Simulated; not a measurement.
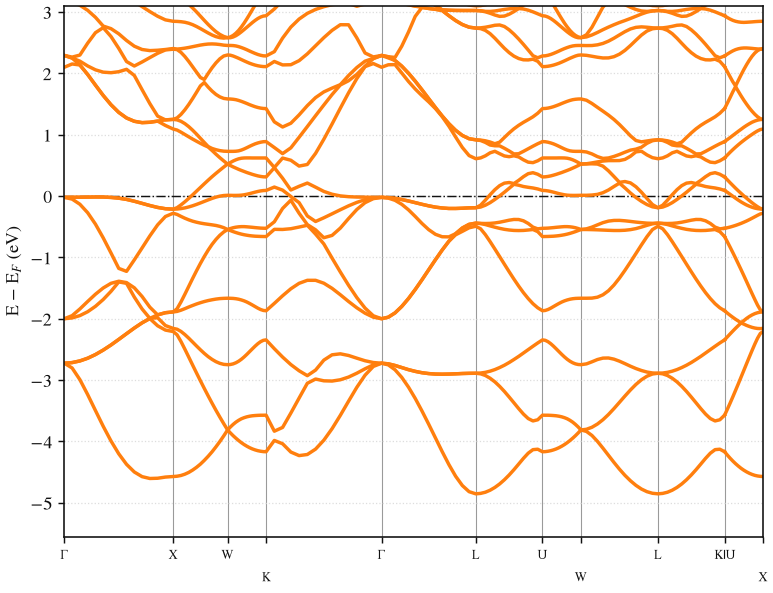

Band structure. Energies are counted from the Fermi level.

**Which Bravais lattice do the labels of the path belong to?**

A face-centred cubic lattice: the path Γ–X–W–K–Γ–L–U–W–L–K|U–X runs through the special points of its Brillouin zone.

System: Ti₃Si, space group Fm-3m (No. 225), 4 atoms in the primitive cell; cubic a = 6.289 Å.

Computed with an electronic-structure code: PBEsol, built-in PAW earlier set, no spin polarisation, no spin-orbit coupling, 7×7×7 k mesh, 740 eV cutoff, Fermi-Dirac smearing of 0.05 eV.

**Metal, semiconductor or insulator?**

A metal: bands cross the Fermi level along this path.

**Which levels at L lie nearest to the Fermi level?**

At L the nearest levels lie 0.19 eV below and 0.61 eV above the Fermi level.

The PAW data sets were made with another functional. With so many states at the Fermi level a magnetic or distorted state may lie lower. The cell is at −5 GPa in this functional. The cell comes from a database of computed structures, and whether it is the stable form of this composition wasn't checked. Bands are joined in order of energy, so crossings between the computed points show as kinks or gaps.

Run time: the PBEsol band structure behind this (4 atoms in its input) took 12 s of wall time on 2 threads of Arm Neoverse V1, with a peak memory of 0.52 GiB. Launch command: `dft run input.yaml --threads 2 --pin off --max-ram 5632MiB --backend cpu --events-out ev --progress --plain --runs-dir out`. The host was shared with other jobs. The program was a development build.
